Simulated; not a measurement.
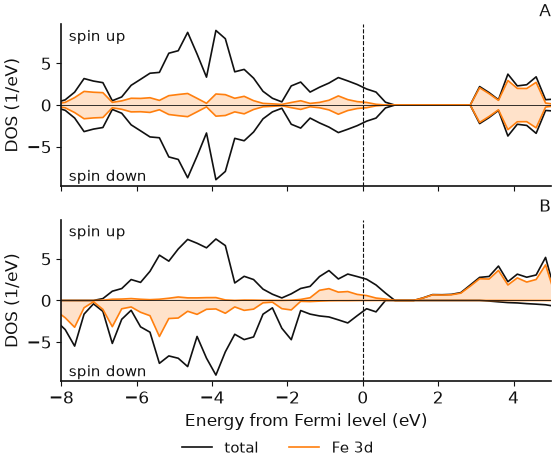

Spin-resolved densities of states of FeCuSO, space group P4/nmm (No. 129), 8 atoms in the cell, a database entry, rescaled, in two magnetic states on the same cell (spin down negative; each from its own Fermi level). Level of theory: DFT with r2SCAN, PAW plane waves, Ueff = 5.73 eV on Cu d; Ueff = 3.63 eV on Fe d; Ueff = 4.5 eV on O p, spin-polarised, 5×5×2 k mesh, Fermi-Dirac smearing of 0.1 eV.

**Which panel is which state: antiferromagnetic and ferromagnetic?**

A is antiferromagnetic (net moment 0.0 μB, local moments 7.8 μB in all, metal); B is ferromagnetic (net moment 8.7 μB, local moments 8.7 μB in all, metal). Unequal spin channels mark a net moment; equal ones mean that moments cancel or are absent.

**Which of these states is lowest in energy?**

The antiferromagnetic one; the ferromagnetic state lies 14 meV an atom higher. Other orders weren't compared here.

Of two timed runs behind this (inputs of 8 atoms), the shorter took 2.2 min of wall time and the longer 3.2 min, on one thread (processor not recorded). The program was a development build.
